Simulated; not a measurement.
# GeF (doublet): PBE, r2SCAN, PBE0, B3LYP, wB97M-V, B2PLYP, RPA-PBE over vertical spin and charge gaps, cc-pVTZ

Aim: run GeF (doublet) with these functionals over vertical spin and charge gaps, and hold them against the top wave-function level at the same points.

Method: cc-pVTZ, all electrons in the functionals, frozen cores in the correlation of double hybrids and RPA; program: unnamed code, Gaussian basis.

To be run: PBE, r2SCAN, PBE0, B3LYP, wB97M-V, B2PLYP, RPA-PBE, at charge 0, doublet; charge 0, quartet; charge 1, singlet; charge 1, triplet.

10 further runs of the same task are left out: 6 for a known fault of the program, 4 set aside as unsound or not needed.

## (1) The system

The geometry is a PBE0/def2-TZVP stationary point (not a proven minimum). No spin-orbit coupling is included. The filled d shell of Ge may be among the frozen orbitals whatever the setting's name suggests; the logs give the count.

2 atoms, charge 0, spin multiplicity 2.

Atoms are counted from 1 here; the program's logs count them from 0.

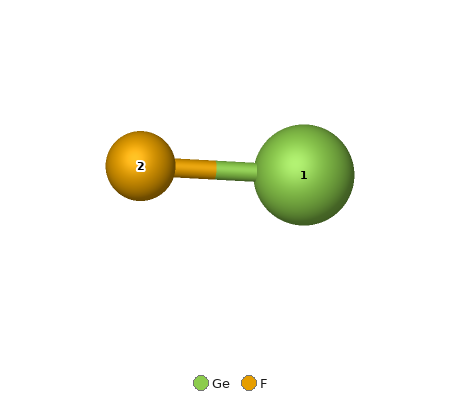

The geometry (germanium green, fluorine amber); atoms are numbered from 1 in the order of the file.

Coordinates:

```
Ge    0.0000    0.0000    0.0000
F     0.0000    0.0000    1.7557
```

No dispersion term is added; wB97M-V holds VV10 nonlocal correlation. B3LYP takes the VWN-RPA correlation.

The geometry shown and the zero of energy belong to the point charge 0, doublet. The yardstick, RCCSDT(Q), and other wave-function levels (R restricted, U unrestricted, valence and pair active spaces) come from earlier runs.

## (2) PBE, charge 0, doublet

in.yaml

```yaml
crystal:
  periodic: [false, false, false]
  atoms:
    - {symbol: Ge, position_ang: [0.000000, 0.000000, 0.000000]}
    - {symbol: F, position_ang: [0.000000, 0.000000, 1.755700]}
basis:
  gaussian: {orbitals: cc-pVTZ}
magnetization: {spin_polarized: true, initial_magnetization: 1}
hamiltonian: {xc: {name: PBE}}
output: {orbitals: {seedname: orbitals}}
```

Command:

```sh
dft run in.yaml --threads 1 --pin off --events-out ev --progress --plain --max-ram 4096MiB --backend cpu
```

Output, shortened:

```text
Functional definition: PBE
  name "PBE"
  cite "Perdew, Burke & Ernzerhof, Phys. Rev. Lett. 77, 3865 (1996) doi:10.1103/PhysRevLett.77.3865"
  parent pbe
[...]
503 factors; their error is unknown
[...]
mean field -59225.79677935 eV, -2176.5078869543 hartree, gradient 1.5e-5 eV, S^2 0.752580; 1 other end points of the search recorded, 0 dependent functions left out
reference -59225.79680852 eV, -2176.5078880261 hartree; 21, 20 occupied and 52, 53 virtual orbitals, 503 factors
Total energy: -59225.79680852 eV, -2176.5078880261 hartree
```

Wall time 1.3 s (1 thread of AMD EPYC 7R13, shared host).

From the report: ⟨S²⟩ of the determinant 0.753 (pure doublet: 0.75).

## (3) PBE, charge 0, quartet

in.yaml, as its differences from that of step 2:

```diff
@@ -7,3 +7,3 @@
   gaussian: {orbitals: cc-pVTZ}
-magnetization: {spin_polarized: true, initial_magnetization: 1}
+magnetization: {spin_polarized: true, initial_magnetization: 3}
 hamiltonian: {xc: {name: PBE}}
```

Launched as before.

Output, shortened:

```text
Functional definition: PBE
  name "PBE"
  cite "Perdew, Burke & Ernzerhof, Phys. Rev. Lett. 77, 3865 (1996) doi:10.1103/PhysRevLett.77.3865"
  parent pbe
[...]
503 factors; their error is unknown
[...]
mean field -59221.60625875 eV, -2176.3538881625 hartree, gradient 3.6e-5 eV, S^2 3.751647; 3 other end points of the search recorded, 0 dependent functions left out
reference -59221.60629040 eV, -2176.3538893258 hartree; 22, 19 occupied and 51, 54 virtual orbitals, 503 factors
Total energy: -59221.60629040 eV, -2176.3538893258 hartree
```

Run time: 1.9 s. Hardware: 1 thread of AMD EPYC 7R13, shared host.

From the report: ⟨S²⟩ of the determinant 3.752 (pure quartet: 3.75).

From charge 0, doublet: +404.3 kJ/mol.

## (4) PBE, charge 1, singlet

in.yaml, as its differences from that of step 3:

```diff
@@ -7,3 +7,3 @@
   gaussian: {orbitals: cc-pVTZ}
-magnetization: {spin_polarized: true, initial_magnetization: 3}
+total_charge: 1
 hamiltonian: {xc: {name: PBE}}
```

Same command.

Output, shortened:

```text
Functional definition: PBE
  name "PBE"
  cite "Perdew, Burke & Ernzerhof, Phys. Rev. Lett. 77, 3865 (1996) doi:10.1103/PhysRevLett.77.3865"
  parent pbe
[...]
503 factors; their error is unknown
[...]
mean field -59218.36877965 eV, -2176.2349130002 hartree, gradient 2.9e-5 eV, S^2 0.000000; 0 other end points of the search recorded, 0 dependent functions left out
reference -59218.36880734 eV, -2176.2349140177 hartree; 20, 20 occupied and 53, 53 virtual orbitals, 503 factors
Total energy: -59218.36880734 eV, -2176.2349140177 hartree
```

It took 0.51 s on 1 thread of AMD EPYC 7R13, shared host.

From charge 0, doublet: +716.7 kJ/mol.

## (5) PBE, charge 1, triplet

in.yaml, as its differences from that of step 4:

```diff
@@ -8,2 +8,3 @@
 total_charge: 1
+magnetization: {spin_polarized: true, initial_magnetization: 2}
 hamiltonian: {xc: {name: PBE}}
```

Launched as before.

Output, shortened:

```text
Functional definition: PBE
  name "PBE"
  cite "Perdew, Burke & Ernzerhof, Phys. Rev. Lett. 77, 3865 (1996) doi:10.1103/PhysRevLett.77.3865"
  parent pbe
[...]
503 factors; their error is unknown
[...]
mean field -59213.41622855 eV, -2176.0529101040 hartree, gradient 2.1e-5 eV, S^2 2.002740; 5 other end points of the search recorded, 0 dependent functions left out
reference -59213.41626127 eV, -2176.0529113065 hartree; 21, 19 occupied and 52, 54 virtual orbitals, 503 factors
Total energy: -59213.41626127 eV, -2176.0529113065 hartree
```

Wall time 4.3 s (1 thread of AMD EPYC 7R13, shared host).

From the report: ⟨S²⟩ of the determinant 2.003 (pure triplet: 2.00).

From charge 0, doublet: +1194.5 kJ/mol.

## (6) r2SCAN, charge 0, doublet

in.yaml

```yaml
crystal:
  periodic: [false, false, false]
  atoms:
    - {symbol: Ge, position_ang: [0.000000, 0.000000, 0.000000]}
    - {symbol: F, position_ang: [0.000000, 0.000000, 1.755700]}
basis:
  gaussian: {orbitals: cc-pVTZ}
magnetization: {spin_polarized: true, initial_magnetization: 1}
hamiltonian: {xc: {name: r2SCAN}}
output: {forces: true}
```

Launched as before.

Output, shortened:

```text
Functional definition: r2SCAN
  name "r2SCAN"
  cite "Furness, Kaplan, Ning, Perdew & Sun, J. Phys. Chem. Lett. 11, 8208 (2020) doi:10.1021/acs.jpclett.0c02405"
  cite "Furness, Kaplan, Ning, Perdew & Sun, J. Phys. Chem. Lett. 11, 9248 (2020) doi:10.1021/acs.jpclett.0c03077"
  parent r2scan
[...]
503 factors; their error is unknown
[...]
mean field -59235.39478110 eV, -2176.8606070127 hartree, gradient 3.6e-6 eV, S^2 0.756288; 1 other end points of the search recorded, 0 dependent functions left out
[...]
reference -59235.39479235 eV, -2176.8606074261 hartree; 21, 20 occupied and 52, 53 virtual orbitals, 503 factors
Total energy: -59235.39479235 eV, -2176.8606074261 hartree
Atom 0 at     0.000000     0.000000     0.000000 Å, force     0.000000    -0.000000     0.081572 eV/Å
Atom 1 at     0.000000     0.000000     1.755700 Å, force    -0.000000    -0.000000    -0.081572 eV/Å
Dipole moment:     0.000000     0.000000    -0.338274 e Å
```

It took 3.5 s on 1 thread of AMD EPYC 7R13, shared host.

From the report: ⟨S²⟩ of the determinant 0.756 (pure doublet: 0.75).

## (7) r2SCAN, charge 0, quartet

in.yaml, as its differences from that of step 6:

```diff
@@ -7,4 +7,3 @@
   gaussian: {orbitals: cc-pVTZ}
-magnetization: {spin_polarized: true, initial_magnetization: 1}
+magnetization: {spin_polarized: true, initial_magnetization: 3}
 hamiltonian: {xc: {name: r2SCAN}}
-output: {forces: true}
```

Launched as before.

Output, shortened:

```text
Functional definition: r2SCAN
  name "r2SCAN"
  cite "Furness, Kaplan, Ning, Perdew & Sun, J. Phys. Chem. Lett. 11, 8208 (2020) doi:10.1021/acs.jpclett.0c02405"
  cite "Furness, Kaplan, Ning, Perdew & Sun, J. Phys. Chem. Lett. 11, 9248 (2020) doi:10.1021/acs.jpclett.0c03077"
  parent r2scan
[...]
503 factors; their error is unknown
[...]
mean field -59231.51829090 eV, -2176.7181486256 hartree, gradient 8.9e-5 eV, S^2 3.753607; 0 other end points of the search recorded, 0 dependent functions left out
reference -59231.51830312 eV, -2176.7181490746 hartree; 22, 19 occupied and 51, 54 virtual orbitals, 503 factors
Total energy: -59231.51830312 eV, -2176.7181490746 hartree
```

Run time: 2.4 s. Hardware: 1 thread of AMD EPYC 7R13, shared host.

From the report: ⟨S²⟩ of the determinant 3.754 (pure quartet: 3.75).

From charge 0, doublet: +374.0 kJ/mol.

## (8) r2SCAN, charge 1, singlet

in.yaml, as its differences from that of step 7:

```diff
@@ -7,3 +7,4 @@
   gaussian: {orbitals: cc-pVTZ}
-magnetization: {spin_polarized: true, initial_magnetization: 3}
+total_charge: 1
 hamiltonian: {xc: {name: r2SCAN}}
+output: {forces: true}
```

Same command.

Output, shortened:

```text
Functional definition: r2SCAN
  name "r2SCAN"
  cite "Furness, Kaplan, Ning, Perdew & Sun, J. Phys. Chem. Lett. 11, 8208 (2020) doi:10.1021/acs.jpclett.0c02405"
  cite "Furness, Kaplan, Ning, Perdew & Sun, J. Phys. Chem. Lett. 11, 9248 (2020) doi:10.1021/acs.jpclett.0c03077"
  parent r2scan
[...]
503 factors; their error is unknown
[...]
mean field -59227.74563091 eV, -2176.5795059280 hartree, gradient 1.7e-5 eV, S^2 0.000000; 0 other end points of the search recorded, 0 dependent functions left out
[...]
reference -59227.74563938 eV, -2176.5795062394 hartree; 20, 20 occupied and 53, 53 virtual orbitals, 503 factors
Total energy: -59227.74563938 eV, -2176.5795062394 hartree
Atom 0 at     0.000000     0.000000     0.000000 Å, force    -0.000000     0.000000     2.308744 eV/Å
Atom 1 at     0.000000     0.000000     1.755700 Å, force     0.000000    -0.000000    -2.308744 eV/Å
Dipole moment:     0.000000     0.000000    -0.645787 e Å
```

It took 1.4 s on 1 thread of AMD EPYC 7R13, shared host.

From charge 0, doublet: +738.0 kJ/mol.

## (9) r2SCAN, charge 1, triplet

in.yaml, as its differences from that of step 8:

```diff
@@ -8,3 +8,3 @@
 total_charge: 1
+magnetization: {spin_polarized: true, initial_magnetization: 2}
 hamiltonian: {xc: {name: r2SCAN}}
-output: {forces: true}
```

Same command.

Output, shortened:

```text
Functional definition: r2SCAN
  name "r2SCAN"
  cite "Furness, Kaplan, Ning, Perdew & Sun, J. Phys. Chem. Lett. 11, 8208 (2020) doi:10.1021/acs.jpclett.0c02405"
  cite "Furness, Kaplan, Ning, Perdew & Sun, J. Phys. Chem. Lett. 11, 9248 (2020) doi:10.1021/acs.jpclett.0c03077"
  parent r2scan
[...]
503 factors; their error is unknown
[...]
mean field -59223.03392190 eV, -2176.4063538156 hartree, gradient 6.1e-5 eV, S^2 2.006213; 4 other end points of the search recorded, 0 dependent functions left out
reference -59223.03393457 eV, -2176.4063542811 hartree; 21, 19 occupied and 52, 54 virtual orbitals, 503 factors
Total energy: -59223.03393457 eV, -2176.4063542811 hartree
```

Wall time 9 s (1 thread of AMD EPYC 7R13, shared host).

From the report: ⟨S²⟩ of the determinant 2.006 (pure triplet: 2.00).

From charge 0, doublet: +1192.6 kJ/mol.

## (10) PBE0, charge 0, doublet

in.yaml

```yaml
crystal:
  periodic: [false, false, false]
  atoms:
    - {symbol: Ge, position_ang: [0.000000, 0.000000, 0.000000]}
    - {symbol: F, position_ang: [0.000000, 0.000000, 1.755700]}
basis:
  gaussian: {orbitals: cc-pVTZ}
magnetization: {spin_polarized: true, initial_magnetization: 1}
hamiltonian: {xc: {name: PBE0}}
output: {forces: true, orbitals: {seedname: orbitals}}
```

The command is unchanged.

Output, shortened:

```text
Functional definition: PBE0
  name "PBE0"
  cite "Adamo & Barone, J. Chem. Phys. 110, 6158 (1999) doi:10.1063/1.478522"
  cite "Perdew, Burke & Ernzerhof, Phys. Rev. Lett. 77, 3865 (1996) doi:10.1103/PhysRevLett.77.3865"
  parent pbe
[...]
560 factors; their error is unknown
[...]
mean field -59227.07716368 eV, -2176.5549402105 hartree, gradient 1.5e-5 eV, S^2 0.754275; 0 other end points of the search recorded, 0 dependent functions left out
[...]
reference -59227.07718575 eV, -2176.5549410214 hartree; 21, 20 occupied and 52, 53 virtual orbitals, 560 factors
Total energy: -59227.07718575 eV, -2176.5549410214 hartree
Atom 0 at     0.000000     0.000000     0.000000 Å, force     0.000000    -0.000000     0.077284 eV/Å
Atom 1 at     0.000000     0.000000     1.755700 Å, force    -0.000000    -0.000000    -0.077284 eV/Å
Dipole moment:     0.000000     0.000000    -0.366489 e Å
```

It took 1.4 s on 1 thread of AMD EPYC 7R13, shared host.

From the report: ⟨S²⟩ of the determinant 0.754 (pure doublet: 0.75).

## (11) PBE0, charge 0, quartet

in.yaml

```yaml
crystal:
  periodic: [false, false, false]
  atoms:
    - {symbol: Ge, position_ang: [0.000000, 0.000000, 0.000000]}
    - {symbol: F, position_ang: [0.000000, 0.000000, 1.755700]}
basis:
  gaussian: {orbitals: cc-pVTZ}
magnetization: {spin_polarized: true, initial_magnetization: 3}
hamiltonian: {xc: {name: PBE0}}
output: {orbitals: {seedname: orbitals}}
```

The command is unchanged.

Output, shortened:

```text
Functional definition: PBE0
  name "PBE0"
  cite "Adamo & Barone, J. Chem. Phys. 110, 6158 (1999) doi:10.1063/1.478522"
  cite "Perdew, Burke & Ernzerhof, Phys. Rev. Lett. 77, 3865 (1996) doi:10.1103/PhysRevLett.77.3865"
  parent pbe
[...]
474 factors; integrals over basis functions are off by at most 1.2e-3 eV
[...]
mean field -59223.05736503 eV, -2176.4072153348 hartree, gradient 2.2e-5 eV, S^2 3.753244; 0 other end points of the search recorded, 0 dependent functions left out
reference -59223.05738921 eV, -2176.4072162234 hartree; 22, 19 occupied and 51, 54 virtual orbitals, 474 factors
Total energy: -59223.05738921 eV, -2176.4072162234 hartree
```

Wall time 1.6 s (1 thread of AMD EPYC 7R13, shared host).

From the report: ⟨S²⟩ of the determinant 3.753 (pure quartet: 3.75).

From charge 0, doublet: +387.9 kJ/mol.

## (12) PBE0, charge 1, singlet

in.yaml

```yaml
crystal:
  periodic: [false, false, false]
  atoms:
    - {symbol: Ge, position_ang: [0.000000, 0.000000, 0.000000]}
    - {symbol: F, position_ang: [0.000000, 0.000000, 1.755700]}
basis:
  gaussian: {orbitals: cc-pVTZ}
total_charge: 1
hamiltonian: {xc: {name: PBE0}}
output: {forces: true, orbitals: {seedname: orbitals}}
```

Launched as before.

Output, shortened:

```text
Functional definition: PBE0
  name "PBE0"
  cite "Adamo & Barone, J. Chem. Phys. 110, 6158 (1999) doi:10.1063/1.478522"
  cite "Perdew, Burke & Ernzerhof, Phys. Rev. Lett. 77, 3865 (1996) doi:10.1103/PhysRevLett.77.3865"
  parent pbe
[...]
560 factors; their error is unknown
[...]
mean field -59219.49305873 eV, -2176.2762294943 hartree, gradient 2.0e-5 eV, S^2 0.000000; 0 other end points of the search recorded, 0 dependent functions left out
[...]
reference -59219.49307925 eV, -2176.2762302483 hartree; 20, 20 occupied and 53, 53 virtual orbitals, 560 factors
Total energy: -59219.49307925 eV, -2176.2762302483 hartree
Atom 0 at     0.000000     0.000000     0.000000 Å, force     0.000000    -0.000000     2.343099 eV/Å
Atom 1 at     0.000000     0.000000     1.755700 Å, force    -0.000000    -0.000000    -2.343099 eV/Å
Dipole moment:     0.000000     0.000000    -0.687580 e Å
```

Run time: 0.87 s. Hardware: 1 thread of AMD EPYC 7R13, shared host.

From charge 0, doublet: +731.8 kJ/mol.

## (13) PBE0, charge 1, triplet

in.yaml, as its differences from that of step 12:

```diff
@@ -8,3 +8,4 @@
 total_charge: 1
+magnetization: {spin_polarized: true, initial_magnetization: 2}
 hamiltonian: {xc: {name: PBE0}}
-output: {forces: true, orbitals: {seedname: orbitals}}
+output: {orbitals: {seedname: orbitals}}
```

Same command.

Output, shortened:

```text
Functional definition: PBE0
  name "PBE0"
  cite "Adamo & Barone, J. Chem. Phys. 110, 6158 (1999) doi:10.1063/1.478522"
  cite "Perdew, Burke & Ernzerhof, Phys. Rev. Lett. 77, 3865 (1996) doi:10.1103/PhysRevLett.77.3865"
  parent pbe
[...]
560 factors; their error is unknown
[...]
mean field -59214.69817796 eV, -2176.1000208760 hartree, gradient 4.9e-5 eV, S^2 2.007137; 1 other end points of the search recorded, 0 dependent functions left out
reference -59214.69820299 eV, -2176.1000217960 hartree; 21, 19 occupied and 52, 54 virtual orbitals, 560 factors
Total energy: -59214.69820299 eV, -2176.1000217960 hartree
```

Wall time 1.6 s (1 thread of AMD EPYC 7R13, shared host).

From the report: ⟨S²⟩ of the determinant 2.007 (pure triplet: 2.00).

From charge 0, doublet: +1194.4 kJ/mol.

## (14) B3LYP, charge 0, doublet

in.yaml

```yaml
crystal:
  periodic: [false, false, false]
  atoms:
    - {symbol: Ge, position_ang: [0.000000, 0.000000, 0.000000]}
    - {symbol: F, position_ang: [0.000000, 0.000000, 1.755700]}
basis:
  gaussian: {orbitals: cc-pVTZ}
magnetization: {spin_polarized: true, initial_magnetization: 1}
hamiltonian: {xc: {name: B3LYP}}
```

Launched as before.

Output, shortened:

```text
Functional definition: B3LYP
  name "B3LYP"
  cite "Stephens, Devlin, Chabalowski & Frisch, J. Phys. Chem. 98, 11623 (1994) doi:10.1021/j100096a001"
  cite "Becke, Phys. Rev. A 38, 3098 (1988) doi:10.1103/PhysRevA.38.3098"
  cite "Lee, Yang & Parr, Phys. Rev. B 37, 785 (1988) doi:10.1103/PhysRevB.37.785"
  cite "Vosko, Wilk & Nusair, Can. J. Phys. 58, 1200 (1980) doi:10.1139/p80-159"
[...]
560 factors; their error is unknown
[...]
mean field -59238.19086034 eV, -2176.9633610295 hartree, gradient 6.1e-5 eV, S^2 0.752734; 1 other end points of the search recorded, 0 dependent functions left out
reference -59238.19102823 eV, -2176.9633671994 hartree; 21, 20 occupied and 52, 53 virtual orbitals, 560 factors
Total energy: -59238.19102823 eV, -2176.9633671994 hartree
```

Run time: 1.7 s. Hardware: 1 thread of AMD EPYC 7R13, shared host.

From the report: ⟨S²⟩ of the determinant 0.753 (pure doublet: 0.75).

## (15) B3LYP, charge 0, quartet

in.yaml, as its differences from that of step 14:

```diff
@@ -7,3 +7,3 @@
   gaussian: {orbitals: cc-pVTZ}
-magnetization: {spin_polarized: true, initial_magnetization: 1}
+magnetization: {spin_polarized: true, initial_magnetization: 3}
 hamiltonian: {xc: {name: B3LYP}}
```

Launched as before.

Output, shortened:

```text
Functional definition: B3LYP
  name "B3LYP"
  cite "Stephens, Devlin, Chabalowski & Frisch, J. Phys. Chem. 98, 11623 (1994) doi:10.1021/j100096a001"
  cite "Becke, Phys. Rev. A 38, 3098 (1988) doi:10.1103/PhysRevA.38.3098"
  cite "Lee, Yang & Parr, Phys. Rev. B 37, 785 (1988) doi:10.1103/PhysRevB.37.785"
  cite "Vosko, Wilk & Nusair, Can. J. Phys. 58, 1200 (1980) doi:10.1139/p80-159"
[...]
474 factors; integrals over basis functions are off by at most 1.2e-3 eV
[...]
mean field -59233.81122924 eV, -2176.8024125552 hartree, gradient 1.1e-5 eV, S^2 3.753137; 0 other end points of the search recorded, 0 dependent functions left out
reference -59233.81139921 eV, -2176.8024188017 hartree; 22, 19 occupied and 51, 54 virtual orbitals, 474 factors
Total energy: -59233.81139921 eV, -2176.8024188017 hartree
```

Run time: 1.6 s. Hardware: 1 thread of AMD EPYC 7R13, shared host.

From the report: ⟨S²⟩ of the determinant 3.753 (pure quartet: 3.75).

From charge 0, doublet: +422.6 kJ/mol.

## (16) B3LYP, charge 1, singlet

in.yaml, as its differences from that of step 15:

```diff
@@ -7,3 +7,3 @@
   gaussian: {orbitals: cc-pVTZ}
-magnetization: {spin_polarized: true, initial_magnetization: 3}
+total_charge: 1
 hamiltonian: {xc: {name: B3LYP}}
```

The command is unchanged.

Output, shortened:

```text
Functional definition: B3LYP
  name "B3LYP"
  cite "Stephens, Devlin, Chabalowski & Frisch, J. Phys. Chem. 98, 11623 (1994) doi:10.1021/j100096a001"
  cite "Becke, Phys. Rev. A 38, 3098 (1988) doi:10.1103/PhysRevA.38.3098"
  cite "Lee, Yang & Parr, Phys. Rev. B 37, 785 (1988) doi:10.1103/PhysRevB.37.785"
  cite "Vosko, Wilk & Nusair, Can. J. Phys. 58, 1200 (1980) doi:10.1139/p80-159"
[...]
560 factors; their error is unknown
[...]
mean field -59230.62436606 eV, -2176.6852974935 hartree, gradient 4.2e-5 eV, S^2 0.000000; 0 other end points of the search recorded, 0 dependent functions left out
reference -59230.62452941 eV, -2176.6853034966 hartree; 20, 20 occupied and 53, 53 virtual orbitals, 560 factors
Total energy: -59230.62452941 eV, -2176.6853034966 hartree
```

It took 0.72 s on 1 thread of AMD EPYC 7R13, shared host.

From charge 0, doublet: +730.1 kJ/mol.

## (17) B3LYP, charge 1, triplet

in.yaml, as its differences from that of step 16:

```diff
@@ -8,2 +8,3 @@
 total_charge: 1
+magnetization: {spin_polarized: true, initial_magnetization: 2}
 hamiltonian: {xc: {name: B3LYP}}
```

Same command.

Output, shortened:

```text
Functional definition: B3LYP
  name "B3LYP"
  cite "Stephens, Devlin, Chabalowski & Frisch, J. Phys. Chem. 98, 11623 (1994) doi:10.1021/j100096a001"
  cite "Becke, Phys. Rev. A 38, 3098 (1988) doi:10.1103/PhysRevA.38.3098"
  cite "Lee, Yang & Parr, Phys. Rev. B 37, 785 (1988) doi:10.1103/PhysRevB.37.785"
  cite "Vosko, Wilk & Nusair, Can. J. Phys. 58, 1200 (1980) doi:10.1139/p80-159"
[...]
560 factors; their error is unknown
[...]
mean field -59225.59657041 eV, -2176.5005294115 hartree, gradient 1.4e-5 eV, S^2 2.005805; 4 other end points of the search recorded, 0 dependent functions left out
reference -59225.59673914 eV, -2176.5005356122 hartree; 21, 19 occupied and 52, 54 virtual orbitals, 560 factors
Total energy: -59225.59673914 eV, -2176.5005356122 hartree
```

Wall time 2.6 s (1 thread of AMD EPYC 7R13, shared host).

From the report: ⟨S²⟩ of the determinant 2.006 (pure triplet: 2.00).

From charge 0, doublet: +1215.2 kJ/mol.

(Continued in part 2 of 2.)
